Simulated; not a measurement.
# TiO₂: simulated valence spectra at two photon energies

Anatase (TiO₂) in the tetragonal space group I4₁/amd, a = 3.784 Å and c = 9.515 Å. A PBE calculation by the program (a plane-wave cutoff of 420 eV and 10 × 10 × 10 k-points); the density of states was taken on 16 × 16 × 16 k-points. Each shell's density of states is weighted with its atomic cross section and its angular factor (linearly polarised light, analyser at 0°) and broadened (Gaussian of 0.1 eV, Lorentzian of 0.05 eV growing by 0.03 eV per eV of depth).

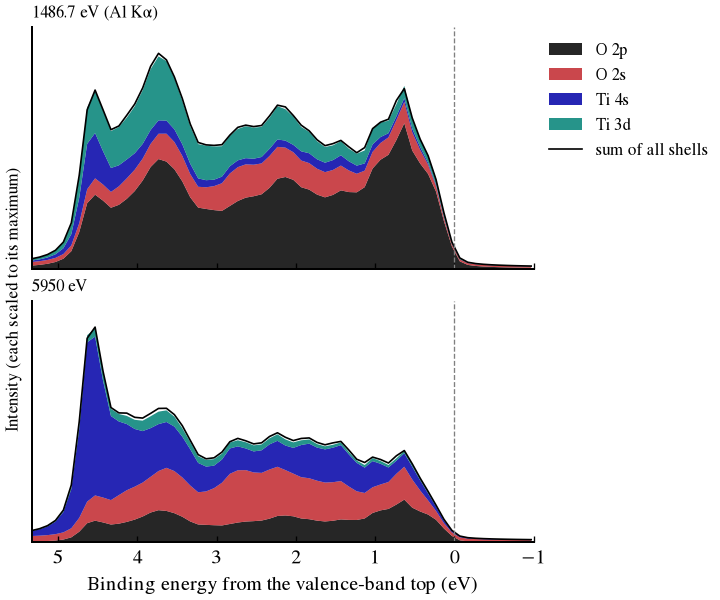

At 1486.7 eV the plotted intensity is a mix of O 2p (56 %), Ti 3d (19 %) and O 2s (15 %). At 5950 eV the plotted intensity is a mix of Ti 4s (38 %), O 2s (33 %) and O 2p (23 %). The share of Ti 4s grows the most on going to the higher photon energy. Between 1486.7 and 5950 eV the cross section per electron falls by a factor of 200 for O 2p and of 51 for O 2s. Another strong line lies outside the plot: O 2s at 16.2 eV.

Measured spectra hold satellites and a background too, and their peaks are shifted by self-energy effects.

The run (SCF, bands and DOS, PBE, spin-polarised, TiO2, 6 atoms, k-mesh 10×10×10, cutoff 420 eV, dense mesh 16×16×16) took 3.4 min on 4 threads of Arm Neoverse N1, shared host.
